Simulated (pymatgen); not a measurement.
# X-ray and neutron powder patterns of Pb₂O₃

Pb₂O₃ in the orthorhombic space group Pmn2₁, a = 3.574 Å, b = 7.424 Å and c = 5.770 Å (computed by DFT). The two patterns below are simulations from the same structure, for Cu Kα₁ radiation (1.5406 Å) and neutrons of 1.1545 Å (without magnetic scattering). The axis Q = 4π sin θ/λ doesn’t depend on the wavelength, so lines of the same planes stand at the same place.

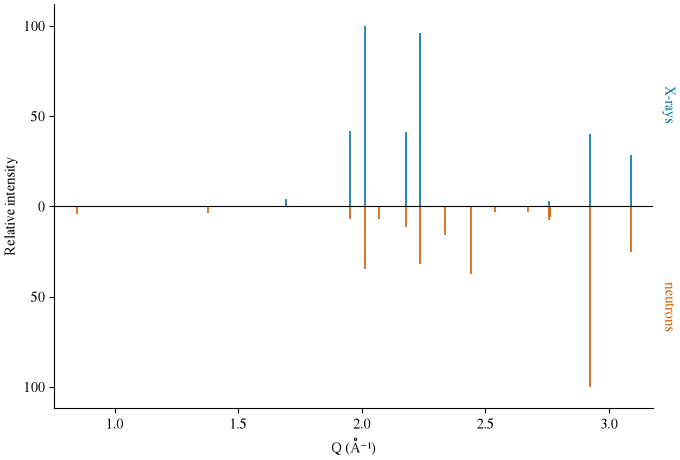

In the range that both cover, (021) (d = 3.122 Å) is the strongest line with X-rays and (112) (d = 2.149 Å) with neutrons. (112) goes from 40 % with X-rays to 100 % with neutrons. (021) goes from 100 % with X-rays to 35 % with neutrons. X-rays scatter from electrons, so Pb with 82 of them outweighs O with 8, and the atoms' scattering falls off towards high Q. Neutrons scatter from nuclei, without such a fall-off, and with scattering lengths that have nothing to do with the number of electrons: 9.4 fm for Pb and 5.8 fm for O. Both patterns are scaled to their strongest line in the range shown; lines under about 2 % are missing. Whether Pb₂O₃ takes this structure at room conditions isn't tested here.

Wall times of the underlying runs (pymatgen, Pb2O3), all on 1 thread of AMD EPYC 7R43 (Zen 3), shared host:

| run | wall time |
| --- | --- |
| X-ray powder pattern | 1.9 s |
| neutron powder pattern | 1.9 s |
